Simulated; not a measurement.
# Mo3Pt: structure types compared, part 4 of 4

2 trial structures of Mo3Pt are relaxed, then compared.

DFT r2SCAN, scalar-relativistic, plane waves, PAW. Earlier steps stand in the parts before.

## 8. The relaxation (candidate B)

The input, input.yaml:

```yaml
crystal:
  lattice:
    - [3.9482372629, 0.0, 0.0]
    - [0.0, 3.9482372629, 0.0]
    - [0.0, 0.0, 3.9482372629]
  atoms:
    - { symbol: Mo, position: [0.0, 0.5, 0.5] }
    - { symbol: Mo, position: [0.5, 0.0, 0.5] }
    - { symbol: Mo, position: [0.5, 0.5, 0.0] }
    - { symbol: Pt, position: [0.0, 0.0, 0.0] }
basis:
  ecutwfc: 500
kpoints:
  mp_grid: { grid: [12, 12, 12] }
hamiltonian:
  xc: r2scan
scf:
  occupations: { method: gaussian, width: 0.1 }
output:
  forces: true
  stress: true
  eigenvalues: true
relax:
  adjacent_minimum: "off"
  f_tol: 0.01
  max_steps: 80
  cell: { stress_tol: 0.05 }
```

On the command line:

```console
$ dft run input.yaml --threads 1 --pin off --max-ram 2560MiB --backend cpu --events-out ev --progress --plain --runs-dir out
```

The log of the run:

```text
Warning: RAYON_NUM_THREADS=1 ignored (pool sized by the plan → 1); use --threads N
Engine: dft, aarch64-unknown-linux-gnu
Pseudopotentials: kind: paw
Pseudopotential: Mo, paw, valence charge 14, recommended cutoff 500 eV (meta_gga), Mo.paw
Pseudopotential: Pt, paw, valence charge 18, recommended cutoff 500 eV (meta_gga), Pt.paw
Functional definition: r2SCAN
  parameter k0 = 0.174
  parameter k1 = 0.065
  parameter a1 = 4.9479
  exchange = r2scan_x(k0 = k0, k1 = k1, a1 = a1)
  correlation = r2scan_c
Crystal: 4 atoms, lattice volume = 61.547 Å³
Basis set: ecut = 500 eV, 1551 PW (Γ), exchange–correlation on 120×120×120 points (64 copies of the dense FFT grid, shifted against one another)
Bands: 36, of which v1, the nominal top of the filled ones, is band 30 counted from 1 (29 counted from 0)
Symmetry: 48 space group operations
Space group: Pm-3m (ITA 221), of the structure as read, at distance tolerance 3.9e-5 Å
k-points: 84 of 1728
Non-local potential: Mo, projectors of the file, l = 0: 3, l = 1: 2, l = 2: 2, l = 3: 1
Non-local potential: Pt, projectors of the file, l = 0: 3, l = 1: 2, l = 2: 2, l = 3: 1
PAW form: soft (Blöchl's): semilocal exchange-correlation on the pseudo side does not see the compensation charge
PAW frozen core: Mo, regenerated for the run's functional (the file was generated under x = pbe(κ = 0.804, μ = 0.2195149727645171), c = pbe(β = 0.06672455060314922))
PAW frozen core: Pt, regenerated for the run's functional (the file was generated under x = pbe(κ = 0.804, μ = 0.2195149727645171), c = pbe(β = 0.06672455060314922))
PAW one-centre angular grid: Mo, 590 points (default); XC on 160 Gauss nodes
PAW one-centre angular grid: Pt, 590 points (default); XC on 160 Gauss nodes
Initial density: superposition of atomic densities (neutral atoms: chi_scale 0, normalization atom), corrected by the library's trained network
Initial wavefunctions: pseudopotential atomic-orbital guess
Functional: x = r2scan, c = r2scan; τ floored in thin density (d = 2e-4 eV/Å³)
SCF iter   1: F=—  HF=-27439.920561 eV  |F-HF|=—  |Δ(HF+E_count)|=         —  Δρ=1.70e-2  dr2=2.06e-1  dr2_τ=9.25e-2  ethr=1.77e-3  ⟨swp⟩=5.0  Hψ=10267  notcnv=0
preconditioner: auto → Kerker (q_TF=auto, 2.717 Å⁻¹)  [metal: Δε(μ)=0.012 eV  Ē_g=5.161 eV  σ=0.100 eV  W_gap=0.07  n_scr=18 (ndim 8)  ℏωp=25.0 eV  f_vac=0.000  D(μ)=2.69/eV (n_scr^D=26)]
SCF iter   2: F=—  HF=-27439.917067 eV  |F-HF|=—  |Δ(HF+E_count)|=   3.49e-3  Δρ=7.28e-3  dr2=9.93e-3  dr2_τ=1.01e-2  ethr=3.43e-4  ⟨swp⟩=2.1  Hψ=4785  notcnv=0  defer=65
SCF iter   3: F=—  HF=-27439.920977 eV  |F-HF|=—  |Δ(HF+E_count)|=   3.91e-3  Δρ=4.22e-3  dr2=3.42e-3  dr2_τ=1.58e-4  ethr=1.66e-5  ⟨swp⟩=1.3  Hψ=2992  notcnv=0  defer=65
SCF iter   4: F=—  HF=-27439.922703 eV  |F-HF|=—  |Δ(HF+E_count)|=   1.73e-3  Δρ=4.34e-4  dr2=6.84e-5  dr2_τ=6.91e-6  ethr=5.69e-6  ⟨swp⟩=2.1  Hψ=4320  notcnv=0  defer=65
SCF iter   5: F=—  HF=-27439.922767 eV  |F-HF|=—  |Δ(HF+E_count)|=   6.40e-5  Δρ=9.29e-5  dr2=4.87e-6  dr2_τ=5.40e-7  ethr=1.14e-7  ⟨swp⟩=2.3  Hψ=4852  notcnv=0  defer=66
SCF iter   6: F=—  HF=-27439.922768 eV  |F-HF|=—  |Δ(HF+E_count)|=   1.59e-6  Δρ=2.69e-5  dr2=3.47e-7  dr2_τ=7.58e-8  ethr=8.12e-9  ⟨swp⟩=2.0  Hψ=4190  notcnv=0  defer=68
SCF iter   7: F=-27439.922769 eV  HF=-27439.922769 eV  |F-HF|=3.47e-9  |Δ(HF+E_count)|=   1.72e-7  Δρ=6.95e-6  dr2=3.06e-8  dr2_τ=3.06e-9  ethr=1.67e-10  ⟨swp⟩=7.3  Hψ=11378  notcnv=0
SCF 1 converged in 7 iterations: F = -27439.922769 eV  dr2 = 3.06e-8
relax step   1: F+E_penalty+E_count = -27439.92276865 eV  Δ(F+E_penalty+E_count) = +0.000e0 eV  max|allowed force component| = 4.109e-29 eV/Å  Δτ_max = 0.0000 Å  P = -0.388 GPa  Ω = 61.547 Å³  (7 SCF iters, dr2 threshold 1.00e-7 eV, accepted)
Crystal: 4 atoms, lattice volume = 61.268 Å³
Initial density: handed on by an earlier stage of this run
Initial wavefunctions: those handed on with the density
iter 1 solved again at ethr=9.04e-7 eV; its pass at ethr=3.10e-3 eV (dr2=5.42e-4 eV) is discarded
SCF iter   1: F=—  HF=-27439.920344 eV  |F-HF|=—  |Δ(HF+E_count)|=         —  Δρ=6.70e-4  dr2=5.42e-4  dr2_τ=1.85e-3  ethr=9.04e-7  ⟨swp⟩=2.0  Hψ=13438  notcnv=0
preconditioner: auto → Kerker (q_TF=auto, 2.719 Å⁻¹)  [metal: Δε(μ)=0.026 eV  Ē_g=5.119 eV  σ=0.100 eV  W_gap=0.14  n_scr=18 (ndim 8)  ℏωp=25.1 eV  f_vac=0.000  D(μ)=2.53/eV (n_scr^D=18)]
SCF iter   2: F=—  HF=-27439.922468 eV  |F-HF|=—  |Δ(HF+E_count)|=   2.12e-3  Δρ=2.44e-4  dr2=2.03e-5  dr2_τ=3.34e-5  ethr=9.03e-7  ⟨swp⟩=2.1  Hψ=5269  notcnv=0
SCF iter   3: F=—  HF=-27439.922475 eV  |F-HF|=—  |Δ(HF+E_count)|=   7.62e-6  Δρ=1.42e-4  dr2=7.39e-6  dr2_τ=1.00e-6  ethr=3.38e-8  ⟨swp⟩=1.8  Hψ=3310  notcnv=0
SCF iter   4: F=—  HF=-27439.922478 eV  |F-HF|=—  |Δ(HF+E_count)|=   2.83e-6  Δρ=2.82e-5  dr2=7.17e-7  dr2_τ=6.08e-8  ethr=1.23e-8  ⟨swp⟩=2.0  Hψ=5156  notcnv=0
SCF iter   5: F=-27439.922478 eV  HF=-27439.922478 eV  |F-HF|=1.29e-8  |Δ(HF+E_count)|=   8.17e-8  Δρ=7.59e-6  dr2=3.09e-8  dr2_τ=1.17e-8  ethr=6.29e-10  ⟨swp⟩=4.1  Hψ=10741  notcnv=0
SCF 2 converged in 5 iterations: F = -27439.922478 eV  dr2 = 3.09e-8
relax step   2: F+E_penalty+E_count = -27439.92247802 eV  Δ(F+E_penalty+E_count) = +2.906e-4 eV  max|allowed force component| = 3.879e-30 eV/Å  Δτ_max = 0.0000 Å  P = +0.893 GPa  Ω = 61.268 Å³  energy of the carried Pulay correction = +1.460e-4 eV  (5 SCF iters, dr2 threshold 3.77e-7 eV, rejected (line search))
Crystal: 4 atoms, lattice volume = 61.462 Å³
iter 1 solved again at ethr=4.36e-7 eV; its pass at ethr=3.10e-3 eV (dr2=2.61e-4 eV) is discarded
SCF iter   1: F=—  HF=-27439.921862 eV  |F-HF|=—  |Δ(HF+E_count)|=         —  Δρ=4.72e-4  dr2=2.67e-4  dr2_τ=8.98e-4  ethr=4.36e-7  ⟨swp⟩=2.0  Hψ=13353  notcnv=0
preconditioner: auto → Kerker (q_TF=auto, 2.717 Å⁻¹)  [metal: Δε(μ)=0.024 eV  Ē_g=5.101 eV  σ=0.100 eV  W_gap=0.13  n_scr=18 (ndim 8)  ℏωp=25.1 eV  f_vac=0.000  D(μ)=2.55/eV (n_scr^D=18)]
SCF iter   2: F=—  HF=-27439.922910 eV  |F-HF|=—  |Δ(HF+E_count)|=   1.05e-3  Δρ=1.70e-4  dr2=9.84e-6  dr2_τ=1.67e-5  ethr=4.36e-7  ⟨swp⟩=2.1  Hψ=5274  notcnv=0
SCF iter   3: F=—  HF=-27439.922908 eV  |F-HF|=—  |Δ(HF+E_count)|=   1.47e-6  Δρ=9.83e-5  dr2=3.41e-6  dr2_τ=4.96e-7  ethr=1.64e-8  ⟨swp⟩=1.9  Hψ=3373  notcnv=0
SCF iter   4: F=—  HF=-27439.922916 eV  |F-HF|=—  |Δ(HF+E_count)|=   8.12e-6  Δρ=1.99e-5  dr2=3.49e-7  dr2_τ=3.00e-8  ethr=5.69e-9  ⟨swp⟩=2.0  Hψ=5157  notcnv=0
SCF iter   5: F=—  HF=-27439.922916 eV  |F-HF|=—  |Δ(HF+E_count)|=   4.21e-8  Δρ=4.94e-6  dr2=1.26e-8  dr2_τ=5.64e-9  ethr=5.82e-10  ⟨swp⟩=2.1  Hψ=5191  notcnv=0
SCF iter   6: F=—  HF=-27439.922916 eV  |F-HF|=—  |Δ(HF+E_count)|=  6.40e-10  Δρ=1.22e-6  dr2=9.57e-10  dr2_τ=4.94e-11  ethr=2.09e-11  ⟨swp⟩=2.1  Hψ=4495  notcnv=0
SCF iter   7: F=—  HF=-27439.922916 eV  |F-HF|=—  |Δ(HF+E_count)|=  6.55e-11  Δρ=3.16e-7  dr2=5.80e-11  dr2_τ=4.20e-12  ethr=1.59e-12  ⟨swp⟩=2.7  Hψ=4957  notcnv=0
SCF iter   8: F=-27439.922916 eV  HF=-27439.922916 eV  |F-HF|=1.46e-11  |Δ(HF+E_count)|=  2.18e-11  Δρ=4.49e-8  dr2=1.50e-12  dr2_τ=3.96e-13  ethr=1.00e-12  ⟨swp⟩=4.0  Hψ=9558  notcnv=0
SCF 3 converged in 8 iterations: F = -27439.922916 eV  dr2 = 1.50e-12
relax step   3: F+E_penalty+E_count = -27439.92291644 eV  Δ(F+E_penalty+E_count) = -1.478e-4 eV  max|allowed force component| = 5.128e-30 eV/Å  Δτ_max = 0.0000 Å  P = -0.002 GPa  Ω = 61.462 Å³  energy of the carried Pulay correction = +4.432e-5 eV  (8 SCF iters, accepted)
Initial wavefunctions: pseudopotential atomic-orbital guess (no wavefunctions were taken with the density)
iter 1 solved again at ethr=4.58e-8 eV; its pass at ethr=3.10e-3 eV (dr2=2.75e-5 eV) is discarded
SCF iter   1: F=—  HF=-27439.922861 eV  |F-HF|=—  |Δ(HF+E_count)|=         —  Δρ=4.94e-6  dr2=1.83e-9  dr2_τ=1.95e-8  ethr=4.58e-8  ⟨swp⟩=3.6  Hψ=18559  notcnv=0
eigensolver tolerance schedule: the retry pair's looser diagonalisation over-reported the residual by 14976.57 of it (diagonalisation noise at 0.28 of the residual, at the tolerance the schedule requests for it); recorded, not acted on — ethr = c·dr2/N_el stays at c = 1.0e-1
preconditioner: auto → Kerker (q_TF=auto, 2.717 Å⁻¹)  [metal: Δε(μ)=0.024 eV  Ē_g=5.100 eV  σ=0.100 eV  W_gap=0.13  n_scr=18 (ndim 8)  ℏωp=25.1 eV  f_vac=0.000  D(μ)=2.55/eV (n_scr^D=18)]
SCF iter   2: F=—  HF=-27439.922864 eV  |F-HF|=—  |Δ(HF+E_count)|=   2.53e-6  Δρ=2.80e-6  dr2=6.43e-10  dr2_τ=6.32e-10  ethr=3.05e-12  ⟨swp⟩=3.0  Hψ=6701  notcnv=0
SCF iter   3: F=—  HF=-27439.922864 eV  |F-HF|=—  |Δ(HF+E_count)|=  5.53e-10  Δρ=7.46e-7  dr2=2.18e-10  dr2_τ=1.05e-10  ethr=1.07e-12  ⟨swp⟩=2.0  Hψ=5056  notcnv=0
SCF iter   4: F=-27439.922864 eV  HF=-27439.922864 eV  |F-HF|=1.82e-11  |Δ(HF+E_count)|=  1.82e-11  Δρ=1.64e-7  dr2=1.79e-11  dr2_τ=1.47e-11  ethr=1.00e-12  ⟨swp⟩=3.3  Hψ=11069  notcnv=0
SCF 4 converged in 4 iterations: F = -27439.922864 eV  dr2 = 1.79e-11
relax step   4: F+E_penalty+E_count = -27439.92286398 eV  Δ(F+E_penalty+E_count) = +5.246e-5 eV  max|allowed force component| = 1.131e-29 eV/Å  Δτ_max = 0.0000 Å  P = -0.002 GPa  Ω = 61.462 Å³  stress off target by 2.19e-3 GPa  SCF on the basis re-selected at this cell (its energy is not comparable with the rows above)  (4 SCF iters)
basis re-selected at this cell: Δ(F+E_penalty+E_count) = +5.246e-5 eV, ΔP = -0.000 GPa vs the last step (what re-selecting the basis moved, of the pressure what is left beyond the Pulay correction that the steps carried, after the strain that the cell walked since its last selection, with what the two solves' SCF thresholds leave and, on support functions, any second-order correction that the steps lacked; it is no measure of the basis error at this ecutwfc). This SCF's stress stands 2.19e-3 GPa from its target on what of the cell is left free (relax.cell.stress_tol is 5.00e-2 GPa) and its largest allowed force component is 1.13e-29 eV/Å (relax.f_tol is 1.00e-2 eV/Å): within both
SCF converged after 4 iterations
Free energy (F): -27439.922864 eV
Harris-Foulkes:  -27439.922864 eV  (|F-HF|=1.82e-11)
Internal energy: -27439.910103 eV  (E = F + TS)
E sigma→0 (E₀):  -27439.916484 eV
Entropy (-TS):   -0.012761 eV (-3.190 meV/atom)
Fermi energy:    21.566945 eV
--- Per-component energies (eV) ---
  E_band       = -349.295752
  E_kinetic    = 1959.380103
  E_local      = -3890.803308  (includes V_loc(G=0)·N_el)
  E_nonlocal   = 626.727019
  E_hartree    = 1361.362036
  E_xc         = -787.227093
  E_vxc        = -1109.248993  (∫ρ·V_xc dr)
  E_paw        = -19130.955369  (= ΣΔE_a)
  E_vpaw       = -731.085185  (= ΣTr[D̂ρ^β])
  E_aug_tail   = 0.000159  (compensation charges beyond the density's cutoff)
  E_vtau       = 73.010121  (kinetic-family band-sum trace: ∫τ·v_τ [+ j·A + Jᵃ·Aᵃ] dr)
  E_ewald      = -7577.498547
  E_core_change = -0.895105  (= ΣΔE_core)
  E_smearing   = -0.012761  (= −TS)
  E_closure    = -0.000000  (closes the sum)
  Σ components = -27439.922864   (vs F -27439.922864, Δ=0.00e0)
--- Forces (eV/Å), atoms counted from 1 ---
  atom   1  Mo     0.00000000     0.00000000     0.00000000
  atom   2  Mo     0.00000000     0.00000000     0.00000000
  atom   3  Mo     0.00000000    -0.00000000     0.00000000
  atom   4  Pt     0.00000000     0.00000000    -0.00000000
  max |Σ_I F_I| component: 1.08e-29 eV/Å
--- Stress (GPa, compression-positive) ---
       -0.002186       0.000000       0.000000
        0.000000      -0.002186       0.000000
        0.000000       0.000000      -0.002186
  P = ⅓ Tr σ = -0.0022 GPa (-0.022 kbar)
--- Band table (eV; the first three rows and the last of 84) ---
  k-point 0: bands = ["-79.3684", "-41.2608", "-40.9729", "-40.9729", "-32.9588", "-32.9588", "-32.9588", "-14.9824", "-14.9824", "-14.9824", "-14.3589", "-14.3589", "-14.3589", "-13.9344", "-13.9344", "-13.9344", "13.0666", "15.1399", "15.1399", "15.7693", "15.7693", "15.7693", "15.8303", "19.5935", "19.5935", "19.5935", "21.8861", "21.8861", "24.5726", "24.5726", "24.5726", "24.9784", "24.9784", "25.0327", "25.0327", "25.0327"]
  k-point 1: bands = ["-79.3684", "-41.2566", "-40.9773", "-40.9728", "-32.9587", "-32.9587", "-32.9586", "-14.9728", "-14.9728", "-14.9678", "-14.3626", "-14.3626", "-14.3609", "-13.9548", "-13.9421", "-13.9421", "13.1663", "15.2048", "15.2054", "15.8079", "15.8376", "15.8376", "15.9090", "19.5211", "19.6399", "19.6399", "21.7636", "21.9083", "23.7546", "23.7546", "24.5612", "24.5806", "24.9390", "24.9499", "25.3077", "25.3077"]
  k-point 2: bands = ["-79.3684", "-41.2442", "-40.9902", "-40.9726", "-32.9586", "-32.9586", "-32.9583", "-14.9451", "-14.9451", "-14.9245", "-14.3740", "-14.3740", "-14.3662", "-14.0140", "-13.9634", "-13.9634", "13.4571", "15.3891", "15.3934", "15.9207", "16.0393", "16.0393", "16.1387", "19.3174", "19.7674", "19.7674", "21.3898", "21.9742", "22.7155", "22.7155", "23.7759", "24.5265", "24.5323", "24.7973", "24.9609", "24.9609"]
  k-point 83: bands = ["-79.3683", "-41.0669", "-41.0669", "-41.0669", "-32.9628", "-32.9628", "-32.9628", "-15.3109", "-14.9174", "-14.9174", "-14.9174", "-14.0097", "-14.0097", "-14.0097", "-13.9365", "-13.9365", "14.9323", "15.5714", "15.5714", "15.5714", "17.9274", "17.9274", "19.4186", "19.4186", "19.4186", "20.4566", "20.4566", "20.4566", "22.2758", "22.2758", "22.2758", "23.2025", "24.3290", "24.3290", "24.3290", "24.6308"]
--- Relaxed structure (3 steps of the walk, 2 accepted, 1 SCFs on fresh bases) ---
  F+E_penalty+E_count = -27439.92286398 eV   max|allowed force component| = 1.131e-29 eV/Å   (the final SCF, on the basis selected at the relaxed cell)
  cell:  # Å, volume = 61.4624 Å³
    - [3.946418789344795, -2.5679065925163143e-34, 0.0]
    - [-2.5679065925163143e-34, 3.946418789344795, 0.0]
    - [0.0, 0.0, 3.946418789344795]
  atoms:
    - { symbol: Mo, position: [5.2279277729403347e-48, 0.5, 0.5] }
    - { symbol: Mo, position: [0.5, -4.0786389476006906e-48, 0.5] }
    - { symbol: Mo, position: [0.5, 0.5, -4.2458391290763814e-48] }
    - { symbol: Pt, position: [-5.39214348577855e-47, 1.0091088746401771e-48, 1.2997466721662391e-48] }
```

Wall time 78 s (1 thread of Arm Neoverse V2, shared host); peak memory 0.58 GiB.

The steps of the relaxation:

| step | E - E(step 1) (eV/cell) | largest force component (eV/Å) | pressure (GPa) | volume (Å³) |
| --- | --- | --- | --- | --- |
| 1 | 0.0000 | 0.0000 | -0.39 | 61.55 |
| 2 | 0.0003 | 0.0000 | 0.89 | 61.27 |
| 3 | -0.0001 | 0.0000 | 0.00 | 61.46 |
| 4 | -0.0001 | 0.0000 | 0.00 | 61.46 |

Step 1 is the start. Step 4 repeats the geometry before it on a plane-wave basis chosen anew for that cell, so its energy need not be comparable with the rows above. Step 2 was tried and not accepted.

|  | before | after | change |
| --- | --- | --- | --- |
| a (Å) | 3.948 | 3.946 | 0.0 % |
| b (Å) | 3.948 | 3.946 | 0.0 % |
| c (Å) | 3.948 | 3.946 | 0.0 % |
| volume (Å³/atom) | 15.39 | 15.37 | -0.1 % |
| shortest distance (Å) | 2.792 | 2.791 | 0.0 % |
| space group (0.01 Å) | Pm-3m | Pm-3m | same |

Forces and stress were held to the start's 48 operations: a distortion of lower symmetry was not tested.

## 9. Results

The summary covers parts 1 to 4.

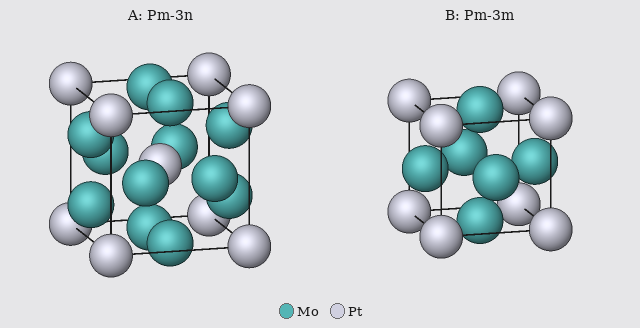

The relaxed structures, one cell each, at one scale.

Formation energies count from the elements, computed with the same settings in runs not shown here.

```
candidate                                                             start  space group at the end  atoms  volume (Å³/atom)  energy above the lowest (meV/atom)  gap on the mesh (eV)  formation energy (eV/atom)
        A              structure reported for this formula (Pm-3n, No. 223)                   Pm-3n      8             15.48                                 0.0                  0.00                      -0.096
        B  structure listed in a database for this formula (Pm-3m, No. 221)                   Pm-3m      4             15.37                                14.4                  0.00                      -0.082
```

**Reading.** A (Pm-3n) is lowest, 14 meV/atom under B. Other structures, not tried here, may lie lower. With -0.10 eV/atom the lowest lies under the elements, which doesn't yet make it stable against other compounds of them. The runs treat Pt without spin-orbit coupling.
